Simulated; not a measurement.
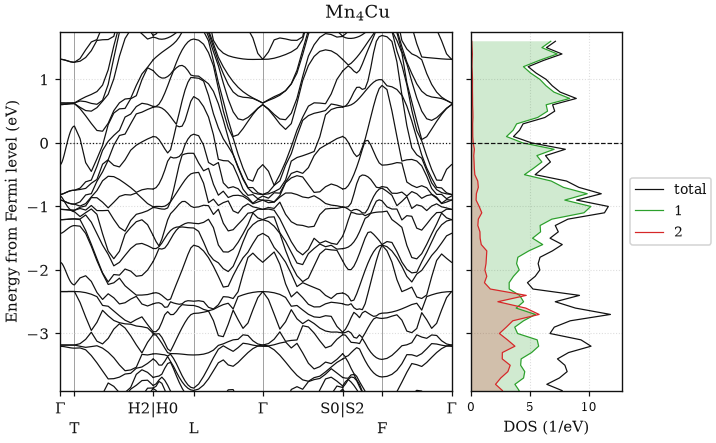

Band structure and density of states. Energies are counted from the Fermi level. The partial curves are projected on Löwdin-orthogonalised atomic shells.

The material is Mn₄Cu, space group R-3m (No. 166), 5 atoms in the cell.

Method: DFT PBEsol, scalar-relativistic, plane waves, PAW, no spin polarisation, 18×18×18 k mesh, 420 eV cutoff, Gaussian smearing of 0.1 eV.

**Assign each number in the legend. The candidates: Cu 3d, Mn 3d.**

1 is Mn 3d; 2 is Cu 3d.

**Is there a gap at the Fermi level?**

A metal: 5 bands cross the Fermi level along this path.

The run has no spin polarisation, so a magnetic state may lie lower.

The PBEsol single point behind this (5 atoms in its input) took 6.9 min (wall time) on one thread of Arm Neoverse V1, with a peak memory of 1.7 GiB. The host was shared, and the program was a development build.
